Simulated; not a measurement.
Single-point calculation, with input and output: RuSi16H4Cl4O4 (part 1 of 2)

RuSi16H4Cl4O4 (slab, 29 atoms in the cell), computed with DFT PBE+D3(BJ), scalar-relativistic, plane waves, PAW, no spin polarisation.

The structure derives from an entry of the Crystallography Open Database. It belongs to a series of runs on one base structure; here: the whole at its places in the relaxed adsorbed structure.

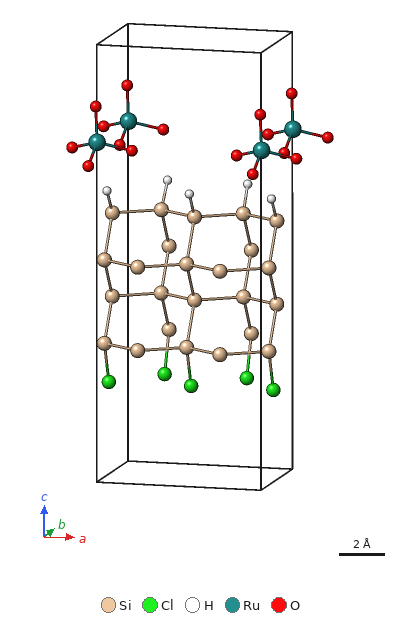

Figure 1. The structure as given in the input (ball-and-stick view of the cell of the calculation, with the vacuum cut short, seen slightly off an axis).

Input:
```yaml
crystal:
  lattice:
    - [7.6671877233, 0.0, 0.0]
    - [0.0, 5.4215204318, 0.0]
    - [0.0, 0.0, 28.5944680262]
  atoms:
    - { symbol: Si, position: [0.25, 0.0, 0.339010404] }
    - { symbol: Si, position: [0.75, 0.0, 0.339010404] }
    - { symbol: Si, position: [0.5, 0.25, 0.339010404] }
    - { symbol: Si, position: [0.0, 0.25, 0.339010404] }
    - { symbol: Si, position: [0.5, 0.5, 0.4060442417] }
    - { symbol: Si, position: [0.0, 0.5, 0.4060442417] }
    - { symbol: Si, position: [0.75, 0.75, 0.4060442417] }
    - { symbol: Si, position: [0.25, 0.75, 0.4060442417] }
    - { symbol: Si, position: [0.7502637352, 0.0005540054, 0.4724751373] }
    - { symbol: Si, position: [0.2498006343, 0.0004635607, 0.4724853311] }
    - { symbol: Si, position: [4.39802e-05, 0.2506673134, 0.4725268498] }
    - { symbol: Si, position: [0.5000344777, 0.2487692939, 0.4724162972] }
    - { symbol: Si, position: [1.446e-07, 0.5033518764, 0.539321599] }
    - { symbol: Si, position: [0.500043738, 0.4991723861, 0.5393156177] }
    - { symbol: Si, position: [0.2510636527, 0.7485367867, 0.5393051242] }
    - { symbol: Si, position: [0.7490059582, 0.7486541516, 0.5392871161] }
    - { symbol: Cl, position: [0.2499937933, 0.8573183607, 0.2725104188] }
    - { symbol: Cl, position: [0.7500183754, 0.8573002598, 0.2725124606] }
    - { symbol: Cl, position: [0.5000145834, 0.3922521765, 0.2724757807] }
    - { symbol: Cl, position: [-4.0221e-06, 0.391877587, 0.2724303117] }
    - { symbol: H, position: [-0.0001040828, 0.3321007089, 0.5802215389] }
    - { symbol: H, position: [0.5001397319, 0.3350994147, 0.58155467] }
    - { symbol: H, position: [0.256613994, 0.9174188475, 0.5808720198] }
    - { symbol: H, position: [0.7436149672, 0.9173660386, 0.5808827183] }
    - { symbol: Ru, position: [0.0009059897, 1.0116800644, 0.6688388731] }
    - { symbol: O, position: [0.0006205997, 0.735415762, 0.6400550554] }
    - { symbol: O, position: [0.0019396123, 0.9653378553, 0.7276157944] }
    - { symbol: O, position: [-0.1809557145, 1.1717730018, 0.6527874251] }
    - { symbol: O, position: [0.1820534041, 1.172203702, 0.6523415431] }
basis:
  ecutwfc: 420
kpoints:
  mp_grid: { grid: [2, 3, 1] }
hamiltonian:
  xc: pbe
  dispersion: d3bj
scf:
  occupations: { method: gaussian, width: 0.05 }
output:
  forces: true
  eigenvalues: true
  write_density: true
  volumetric_format: npy
efield:
  axis: 3
  dipole_correction: true
  ramp_width: 0.04
```

Run on 4 threads of Intel Xeon (Sapphire Rapids), 32 GiB of memory available, shared host.

Launched with:
```bash
dft run input.yaml --threads 4 --pin off --max-ram 10240MiB --backend cpu --events-out ev --progress --plain --runs-dir out
```

Log:
```
Engine: dft, x86_64-unknown-linux-gnu
Pseudopotentials: kind: paw
Pseudopotential: Si, paw, valence charge 4, recommended cutoff 420 eV (normal), Si.paw
Pseudopotential: Cl, paw, valence charge 7, recommended cutoff 420 eV (normal), Cl.paw
Pseudopotential: H, paw, valence charge 1, recommended cutoff 420 eV (normal), H.paw
Pseudopotential: Ru, paw, valence charge 16, recommended cutoff 420 eV (normal), Ru.paw
Pseudopotential: O, paw, valence charge 6, recommended cutoff 420 eV (normal), O.paw
Functional definition: PBE
  parameter kappa = 0.804
  parameter beta = 0.06672455060314922
  exchange = pbe_x(kappa = kappa, mu = beta*pi^2/3)
  correlation = pbe_c(beta = beta)
Crystal: 29 atoms, lattice volume = 1188.610 Å³
Basis set: ecut = 420 eV, 23201 PW (Γ), exchange–correlation on 108×80×384 points (8 copies of the dense FFT grid, shifted against one another)
Bands: 97, of which v1, the nominal top of the filled ones, is band 68 counted from 1 (67 counted from 0)
Symmetry: 1 space group operations
Space group: P1 (ITA 1), of the structure as read, at distance tolerance 1.1e-4 Å
k-points: 4 of 6 (time reversal used)
Non-local potential: Si, projectors of the file, l = 0: 2, l = 1: 2, l = 2: 2
Non-local potential: Cl, projectors of the file, l = 0: 2, l = 1: 2, l = 2: 2
Non-local potential: H, projectors of the file, l = 0: 2, l = 1: 1
Non-local potential: Ru, projectors of the file, l = 0: 3, l = 1: 2, l = 2: 2, l = 3: 1
Non-local potential: O, projectors of the file, l = 0: 2, l = 1: 2, l = 2: 1
PAW form: soft (Blöchl's): semilocal exchange-correlation on the pseudo side does not see the compensation charge
PAW one-centre angular grid: Si, 110 points (default); XC on 64 Gauss nodes
PAW one-centre angular grid: Cl, 110 points (default); XC on 64 Gauss nodes
PAW one-centre angular grid: H, 110 points (default); XC on 64 Gauss nodes
PAW one-centre angular grid: Ru, 590 points (default); XC on 64 Gauss nodes
PAW one-centre angular grid: O, 110 points (default); XC on 64 Gauss nodes
Initial density: superposition of atomic densities (neutral atoms: chi_scale 0, normalization atom), corrected by the library's trained network
Initial wavefunctions: pseudopotential atomic-orbital guess
Functional: x = pbe(κ = 0.804, μ = 0.2195149727645171), c = pbe(β = 0.06672455060314922)
SCF iter   1: F=—  HF=-22706.146884 eV  |F-HF|=—  |Δ(HF+E_count)|=         —  Δρ=5.27e-3  dr2=1.11e0  ethr=1.77e-3  p=-0.278 e·Å  D=-4.23e-2 V/Å  ΔV_dip=1.21 eV  dr2_dipole=2.80e-1  V_vac-E_F(+/−)=6.26/5.05 eV  ⟨swp⟩=7.8  Hψ=2087  notcnv=0  defer=38
efield: sawtooth ramp at fractional position 0.9800 (placed from the atoms, in the widest stretch of the axis that holds none; the zero of the levels goes with the place), width 0.0400; the density the first Hamiltonian is built on has a dipole p = -0.278 e·Å; the dipole correction subtracts the counter field D = -4.23e-2 V/Å, which shifts the + side's vacuum level by +1.21 eV against the − side's; the planar-averaged density in the ramp window peaks in size at 1.5e-5 e/Å³
preconditioner: auto → Resta (q_TF=auto, 1.901 Å⁻¹)  ε∞=2.9  [insulator: Δε(μ)=1.075 eV  Ē_g=8.668 eV  σ=0.050 eV  W_gap=1.00  n_scr=134 (ndim 8)  ℏωp=11.8 eV  f_vac=0.526  D(μ)=0.00/eV (n_scr^D=0)  ε∞_Penn≈2.9  vacuum switching on, ρ_ref=5.4e-3 e/Å³]
SCF iter   2: F=—  HF=-22706.379138 eV  |F-HF|=—  |Δ(HF+E_count)|=   2.32e-1  Δρ=1.26e-2  dr2=1.57e1  ethr=8.13e-4  p=0.105 e·Å  D=1.59e-2 V/Å  ΔV_dip=-0.46 eV  dr2_dipole=7.40e0  V_vac-E_F(+/−)=5.98/6.43 eV  ⟨swp⟩=3.0  Hψ=690  notcnv=0  defer=85  recentre
preconditioner: auto → LDOS  [insulator: Δε(μ)=0.050 eV  Ē_g=8.592 eV  σ=0.050 eV  W_gap=0.52  n_scr=134 (ndim 8)  ℏωp=11.8 eV  f_vac=0.526  D(μ)=25.91/eV (n_scr^D=156)  ε∞_Penn≈2.9  β→1.0]
SCF iter   3: F=—  HF=-22706.081988 eV  |F-HF|=—  |Δ(HF+E_count)|=   2.97e-1  Δρ=4.17e-3  dr2=9.28e-1  ethr=8.13e-4  p=-0.255 e·Å  D=-3.88e-2 V/Å  ΔV_dip=1.11 eV  dr2_dipole=3.19e-1  V_vac-E_F(+/−)=6.17/5.06 eV  ⟨swp⟩=2.0  Hψ=643  notcnv=0  defer=62
SCF iter   4: F=—  HF=-22705.992172 eV  |F-HF|=—  |Δ(HF+E_count)|=   8.98e-2  Δρ=3.45e-3  dr2=6.38e-1  ethr=6.83e-4  p=-0.180 e·Å  D=-2.74e-2 V/Å  ΔV_dip=0.78 eV  dr2_dipole=2.06e-1  V_vac-E_F(+/−)=6.05/5.27 eV  ⟨swp⟩=1.0  Hψ=448  notcnv=0  defer=61
SCF iter   5: F=—  HF=-22705.910889 eV  |F-HF|=—  |Δ(HF+E_count)|=   8.13e-2  Δρ=2.41e-3  dr2=4.19e-1  ethr=4.69e-4  p=-0.118 e·Å  D=-1.80e-2 V/Å  ΔV_dip=0.52 eV  dr2_dipole=1.74e-1  V_vac-E_F(+/−)=5.93/5.41 eV  ⟨swp⟩=2.5  Hψ=317  notcnv=0  defer=66
SCF iter   6: F=—  HF=-22705.866835 eV  |F-HF|=—  |Δ(HF+E_count)|=   4.41e-2  Δρ=2.37e-3  dr2=2.97e-1  ethr=3.08e-4  p=-0.040 e·Å  D=-6.11e-3 V/Å  ΔV_dip=0.17 eV  dr2_dipole=8.94e-2  V_vac-E_F(+/−)=5.83/5.65 eV  ⟨swp⟩=2.2  Hψ=479  notcnv=0  defer=77
SCF iter   7: F=—  HF=-22705.884191 eV  |F-HF|=—  |Δ(HF+E_count)|=   1.74e-2  Δρ=2.52e-3  dr2=4.74e-1  ethr=2.18e-4  p=-0.005 e·Å  D=-7.73e-4 V/Å  ΔV_dip=0.02 eV  dr2_dipole=1.92e-1  V_vac-E_F(+/−)=5.82/5.80 eV  ⟨swp⟩=1.0  Hψ=307  notcnv=0  defer=77
SCF iter   8: F=—  HF=-22705.870748 eV  |F-HF|=—  |Δ(HF+E_count)|=   1.34e-2  Δρ=2.18e-3  dr2=3.80e-1  ethr=2.18e-4  p=-0.016 e·Å  D=-2.36e-3 V/Å  ΔV_dip=0.07 eV  dr2_dipole=1.62e-1  V_vac-E_F(+/−)=5.80/5.73 eV  ⟨swp⟩=1.0  Hψ=307  notcnv=0  defer=77
SCF iter   9: F=—  HF=-22705.860121 eV  |F-HF|=—  |Δ(HF+E_count)|=   1.06e-2  Δρ=1.32e-3  dr2=1.20e-1  ethr=2.18e-4  p=-0.031 e·Å  D=-4.75e-3 V/Å  ΔV_dip=0.14 eV  dr2_dipole=4.76e-2  V_vac-E_F(+/−)=5.80/5.66 eV  ⟨swp⟩=1.0  Hψ=340  notcnv=0  defer=77
SCF iter  10: F=—  HF=-22705.860500 eV  |F-HF|=—  |Δ(HF+E_count)|=   3.78e-4  Δρ=1.14e-3  dr2=1.19e-1  ethr=8.85e-5  p=-0.051 e·Å  D=-7.75e-3 V/Å  ΔV_dip=0.22 eV  dr2_dipole=5.12e-2  V_vac-E_F(+/−)=5.82/5.60 eV  ⟨swp⟩=2.0  Hψ=424  notcnv=0  defer=71
SCF iter  11: F=—  HF=-22705.858017 eV  |F-HF|=—  |Δ(HF+E_count)|=   2.48e-3  Δρ=4.77e-4  dr2=1.89e-2  ethr=8.76e-5  p=-0.044 e·Å  D=-6.70e-3 V/Å  ΔV_dip=0.19 eV  dr2_dipole=8.40e-3  V_vac-E_F(+/−)=5.81/5.62 eV  ⟨swp⟩=1.0  Hψ=313  notcnv=0  defer=71
SCF iter  12: F=—  HF=-22705.858382 eV  |F-HF|=—  |Δ(HF+E_count)|=   3.65e-4  Δρ=6.27e-4  dr2=3.74e-2  ethr=1.39e-5  p=-0.034 e·Å  D=-5.18e-3 V/Å  ΔV_dip=0.15 eV  dr2_dipole=1.58e-2  V_vac-E_F(+/−)=5.80/5.65 eV  ⟨swp⟩=1.0  Hψ=313  notcnv=0  defer=71
SCF iter  13: F=—  HF=-22705.857774 eV  |F-HF|=—  |Δ(HF+E_count)|=   6.08e-4  Δρ=2.25e-4  dr2=3.72e-3  ethr=1.39e-5  p=-0.037 e·Å  D=-5.66e-3 V/Å  ΔV_dip=0.16 eV  dr2_dipole=1.62e-3  V_vac-E_F(+/−)=5.81/5.64 eV  ⟨swp⟩=1.0  Hψ=313  notcnv=0  defer=71
SCF iter  14: F=—  HF=-22705.857697 eV  |F-HF|=—  |Δ(HF+E_count)|=   7.66e-5  Δρ=2.95e-5  dr2=4.06e-5  ethr=2.73e-6  p=-0.039 e·Å  D=-5.94e-3 V/Å  ΔV_dip=0.17 eV  dr2_dipole=1.45e-5  V_vac-E_F(+/−)=5.81/5.64 eV  ⟨swp⟩=1.0  Hψ=313  notcnv=0  defer=71
SCF iter  15: F=—  HF=-22705.858106 eV  |F-HF|=—  |Δ(HF+E_count)|=   4.08e-4  Δρ=1.59e-5  dr2=1.47e-5  ethr=2.98e-8  p=-0.039 e·Å  D=-5.94e-3 V/Å  ΔV_dip=0.17 eV  dr2_dipole=7.27e-6  V_vac-E_F(+/−)=5.81/5.64 eV  ⟨swp⟩=1.2  Hψ=332  notcnv=0  defer=71
SCF iter  16: F=—  HF=-22705.858110 eV  |F-HF|=—  |Δ(HF+E_count)|=   3.90e-6  Δρ=9.03e-6  dr2=1.53e-6  ethr=1.08e-8  p=-0.039 e·Å  D=-5.97e-3 V/Å  ΔV_dip=0.17 eV  dr2_dipole=2.69e-7  V_vac-E_F(+/−)=5.81/5.64 eV  ⟨swp⟩=1.0  Hψ=313  notcnv=0  defer=71
SCF iter  17: F=—  HF=-22705.858111 eV  |F-HF|=—  |Δ(HF+E_count)|=   9.45e-7  Δρ=3.22e-6  dr2=1.30e-7  ethr=1.13e-9  p=-0.039 e·Å  D=-5.97e-3 V/Å  ΔV_dip=0.17 eV  dr2_dipole=3.88e-11  V_vac-E_F(+/−)=5.81/5.64 eV  ⟨swp⟩=2.0  Hψ=435  notcnv=0  defer=71
SCF iter  18: F=-22705.858111 eV  HF=-22705.858111 eV  |F-HF|=2.14e-7  |Δ(HF+E_count)|=   4.61e-7  Δρ=1.27e-6  dr2=3.79e-8  ethr=7.35e-11  p=-0.039 e·Å  D=-5.97e-3 V/Å  ΔV_dip=0.17 eV  dr2_dipole=4.48e-9  V_vac-E_F(+/−)=5.81/5.64 eV  ⟨swp⟩=18.8  Hψ=2302  notcnv=0
SCF 1 converged in 18 iterations: F = -22705.858111 eV  dr2 = 3.79e-8
  greatest PAW one-centre occupation: 0.997 electrons in one spin orbital (limit 2), on the Ru atom at site 24 (counted from 0), in its partial waves of l = 0
```

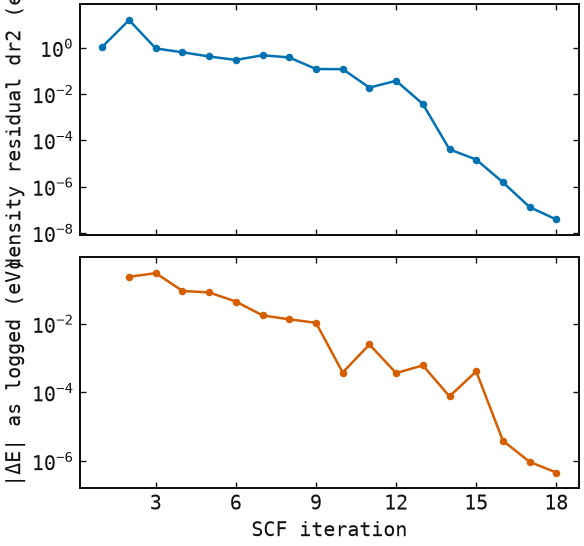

Figure 2. Convergence of the self-consistent field: density residual dr2 and size of the energy change against the SCF iteration. The residual comes down, with one marked jump up, by a factor of about 15, at step 2.

```
SCF converged after 18 iterations
Free energy (F): -22705.858111 eV
Harris-Foulkes:  -22705.858111 eV  (|F-HF|=2.14e-7)
Internal energy: -22705.844456 eV  (E = F + TS)
E sigma→0 (E₀):  -22705.851284 eV
Entropy (-TS):   -0.013655 eV (-0.471 meV/atom)
Fermi energy:    -1.015767 eV
Dipole field:    D = -0.006009 V/Å  (p = -0.039473 e·Å, saw-weighted, corrected)
Work function:   Φ+ = 5.8090 eV   Φ− = 5.6371 eV
Levels:          The Fermi level and band energies are counted from a zero that moves with the ramp; work functions are not
--- Per-component energies (eV) ---
  E_band       = -1387.342466
  E_kinetic    = 2544.234968
  E_local      = -51679.139070  (includes V_loc(G=0)·N_el)
  E_nonlocal   = 1065.956755
  E_hartree    = 24477.561139
  E_xc         = -1825.446272
  E_vxc        = -1887.103002  (∫ρ·V_xc dr)
  E_paw        = -14930.798287  (= ΣΔE_a)
  E_vpaw       = -385.879488  (= ΣTr[D̂ρ^β])
  E_aug_tail   = 0.004844  (compensation charges beyond the density's cutoff)
  E_efield     = 0.000119  (sawtooth field / dipole correction)
  E_vefield    = -0.550049  (∫n·V_field dr)
  E_ewald      = 17647.168474
  E_disp       = -5.387126  (pairwise vdW)
  E_smearing   = -0.013655  (= −TS)
  E_closure    = 0.000000  (closes the sum)
  Σ components = -22705.858111   (vs F -22705.858111, Δ=0.00e0)
```

Run time: the PBE+D3(BJ) single point behind this (29 atoms in its input) needed 14 s on 4 threads of Intel Xeon Platinum 8488C (Sapphire Rapids). The machine was shared, and the program was a development build.
